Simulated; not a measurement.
## InAs: 5 runs along one coordinate

System: InAs (P6₃mc, 4 atoms in the cell).
Method: DFT LDA, scalar-relativistic, plane waves, PAW, PAW set soft_1, no spin polarisation.

The 5 runs differ only in the geometry, by a strain of the cell at fixed fractional positions. Against run 3, the strain is εxx = η, εyy = η and εzz = −0.72 η. The structure derives from a Materials Project entry.

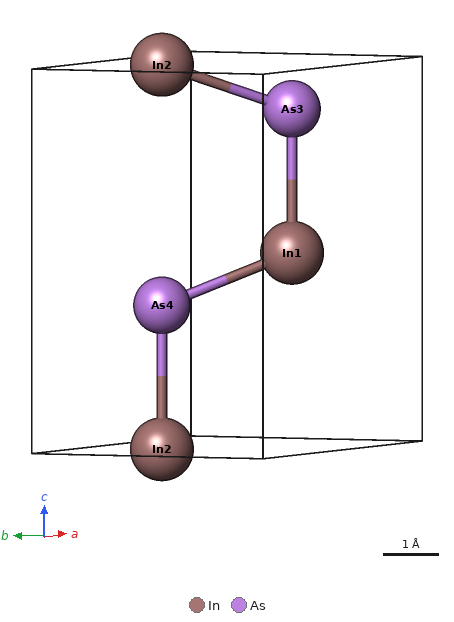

Figure 1. The structure of run 3 (ball-and-stick view of the cell of the calculation, seen at an oblique angle; atoms are numbered from 1 in the order of the input). An atom can appear more than once, as a periodic image.

## Input of run 3
```yaml
crystal:
  lattice:
    - [4.3496, 0.0, 0.0]
    - [-2.1748, 3.7668640963, 0.0]
    - [0.0, 0.0, 7.1049]
  atoms:
    - { symbol: In, position: [0.6666666667, 0.3333333333, 0.5005961501] }
    - { symbol: In, position: [0.3333333333, 0.6666666667, 0.0005961501] }
    - { symbol: As, position: [0.6666666667, 0.3333333333, 0.8749038499] }
    - { symbol: As, position: [0.3333333333, 0.6666666667, 0.3749038499] }
basis:
  ecutwfc: 420
kpoints:
  mp_grid: { grid: [12, 12, 6] }
hamiltonian:
  xc: lda
  pseudopotentials: { kind: paw, paw: { folder: soft_1 } }
scf:
  occupations: { method: gaussian, width: 0.15 }
output:
  forces: true
  stress: true
  eigenvalues: true
```

Command:
```bash
dft run input.yaml --threads 2 --pin off --max-ram 4096MiB --backend cpu --events-out ev --progress --plain --runs-dir out
```

Lattice vectors (Å) and fractional positions of run 3:
```
   4.349600    0.000000    0.000000
  -2.174800    3.766864    0.000000
   0.000000    0.000000    7.104900
In  0.666667  0.333333  0.500596
In  0.333333  0.666667  0.000596
As  0.666667  0.333333  0.874904
As  0.333333  0.666667  0.374904
```

Run 4 differs from it as follows:
```diff
-    - [4.3496, 0.0, 0.0]
-    - [-2.1748, 3.7668640963, 0.0]
-    - [0.0, 0.0, 7.1049]
+    - [4.4487, 0.0, 0.0]
+    - [-2.22435, 3.8526872138, 0.0]
+    - [0.0, 0.0, 6.9884576914]
```

## Results, with one run withheld

| run | strain parameter η (%) | free energy per atom, from the lowest run given (meV) | pressure (GPa) |
| --- | --- | --- | --- |
| 1 | −4.5613 | 23.07 | 0.43 |
| 2 | −2.2809 | 0.00 | −1.72 |
| 3 | 0.0000 | 6.89 | −3.23 |
| 4 | 2.2786 | ? | ? |
| 5 | 4.5591 | 93.79 | −4.74 |

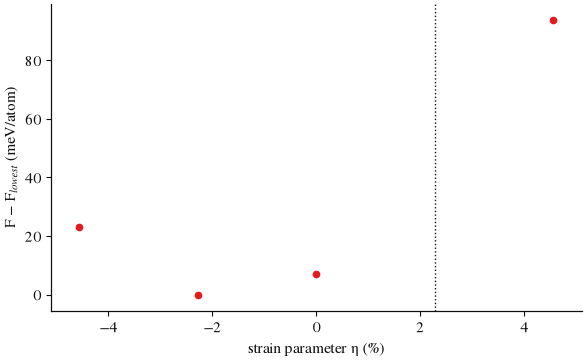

Figure 2. Free energy per atom of the runs given; the dotted line marks run 4.

What should run 4 give?

A quadratic polynomial in the coordinate, fitted to the 4 runs given, misses them by at most 1.21 meV per atom. With x = η + 0.5708, it reads F = 2.3314 + 4.9547 x + 2.5153 x² (meV per atom). At run 4 it gives 36.87 meV per atom, and the run itself gives 39.33. The fit has its minimum at η = −1.5557 %. The fit misses that run by 2.46 meV per atom.

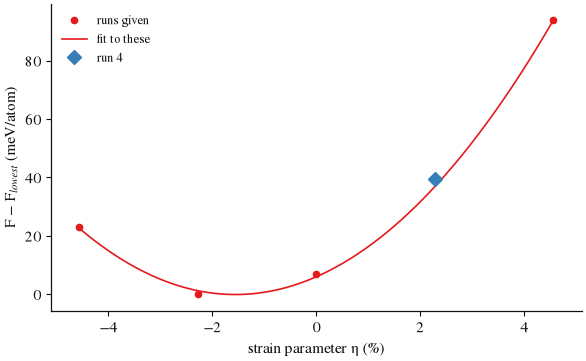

Figure 3. The fit and the withheld run.

## Output, shortened to warnings, some set-up lines, iterations and results (run 4)
```
Warning: [file] the record states the generating functional pbe (its physics header spells it `PBE`), which answers neither for hamiltonian.xc's functional nor for the lda family's — results may be inconsistent (PPs are generated against a specific XC)
Warning: [file] the record states the generating functional pbe (its physics header spells it `PBE`), which answers neither for hamiltonian.xc's functional nor for the lda family's — results may be inconsistent (PPs are generated against a specific XC)
Basis set: ecut = 420 eV, 2333 PW (Γ)
Symmetry: 12 space group operations
k-points: 76 of 864 (time reversal used)
Initial density: superposition of atomic densities (chi_scale 0.1, normalization cell, long waves kept (reshape's long-wave potential 0.00 eV rms))
[...]
SCF iter   1: F=—  HF=-20462.596549 eV  |F-HF|=—  |Δ(HF+E_count)|=         —  Δρ=2.55e-2  dr2=6.92e-1  ethr=3.10e-3  ⟨swp⟩=6.0  Hψ=10798  notcnv=0
SCF iter   2: F=—  HF=-20462.434236 eV  |F-HF|=—  |Δ(HF+E_count)|=   1.62e-1  Δρ=1.45e-2  dr2=2.36e-1  ethr=1.24e-3  ⟨swp⟩=2.0  Hψ=3523  notcnv=0  defer=114
SCF iter   3: F=—  HF=-20462.363656 eV  |F-HF|=—  |Δ(HF+E_count)|=   7.06e-2  Δρ=1.62e-3  dr2=4.33e-3  ethr=4.21e-4  ⟨swp⟩=2.0  Hψ=3251  notcnv=0  defer=114
SCF iter   4: F=—  HF=-20462.363670 eV  |F-HF|=—  |Δ(HF+E_count)|=   1.37e-5  Δρ=5.69e-4  dr2=7.15e-4  ethr=7.73e-6  ⟨swp⟩=2.0  Hψ=3401  notcnv=0  defer=114
SCF iter   5: F=—  HF=-20462.363863 eV  |F-HF|=—  |Δ(HF+E_count)|=   1.93e-4  Δρ=1.55e-4  dr2=3.99e-5  ethr=1.28e-6  ⟨swp⟩=3.0  Hψ=4635  notcnv=0  defer=114
SCF iter   6: F=—  HF=-20462.363873 eV  |F-HF|=—  |Δ(HF+E_count)|=   1.02e-5  Δρ=6.05e-5  dr2=7.48e-6  ethr=7.13e-8  ⟨swp⟩=2.0  Hψ=4600  notcnv=0  defer=114
SCF iter   7: F=—  HF=-20462.363869 eV  |F-HF|=—  |Δ(HF+E_count)|=   4.90e-6  Δρ=2.06e-5  dr2=5.45e-7  ethr=1.34e-8  ⟨swp⟩=2.0  Hψ=4600  notcnv=0  defer=114
SCF iter   8: F=-20462.363869 eV  HF=-20462.363869 eV  |F-HF|=8.27e-9  |Δ(HF+E_count)|=   6.35e-7  Δρ=4.08e-6  dr2=3.10e-8  ethr=1.79e-10  ⟨swp⟩=9.6  Hψ=11894  notcnv=0
SCF 1 converged in 8 iterations: F = -20462.363869 eV  dr2 = 3.10e-8
SCF converged after 8 iterations
Free energy (F): -20462.363869 eV
Harris-Foulkes:  -20462.363869 eV  (|F-HF|=8.27e-9)
Internal energy: -20462.363126 eV  (E = F + TS)
E sigma→0 (E₀):  -20462.363497 eV
Entropy (-TS):   -0.000744 eV (-0.186 meV/atom)
Fermi energy:    6.471436 eV
--- Per-component energies (eV) ---
  E_band       = -702.921156
  E_kinetic    = 631.913632
  E_local      = -7209.186847  (includes V_loc(G=0)·N_el)
  E_nonlocal   = -119.096737
  E_hartree    = 3556.776062
  E_xc         = -422.318832
  E_vxc        = -326.325687  (∫ρ·V_xc dr)
  E_paw        = -12003.199398  (= ΣΔE_a)
  E_vpaw       = -793.784779  (= ΣTr[D̂ρ^β])
  E_aug_tail   = 0.000151  (compensation charges beyond the density's cutoff)
  E_ewald      = -4901.970683
  E_core_change = 4.719527  (= ΣΔE_core)
  E_smearing   = -0.000744  (= −TS)
  E_closure    = 0.000000  (closes the sum)
  Σ components = -20462.363869   (vs F -20462.363869, Δ=0.00e0)
--- Forces (eV/Å), atoms counted from 1 ---
  atom   1  In     0.00000000     0.00000000    -0.32790744
  atom   2  In     0.00000000    -0.00000000    -0.32790744
  atom   3  As    -0.00000000     0.00000000     0.32790381
  atom   4  As    -0.00000000    -0.00000000     0.32790381
  max |Σ_I F_I| component: 7.26e-6 eV/Å
--- Stress (GPa, compression-positive) ---
       -5.724949       0.000000      -0.000000
        0.000000      -5.724949       0.000000
       -0.000000       0.000000      -1.191040
  P = ⅓ Tr σ = -4.2136 GPa (-42.136 kbar)
```

The program warns: the PAW datasets were made with another functional.

Cost: 5 timed runs behind this (LDA single point; inputs of 4 atoms) took 15 to 19 s of wall time each (median 17 s), on 2 threads of Arm Neoverse V1. The hosts were shared, so the times are rough. The program was a development build.
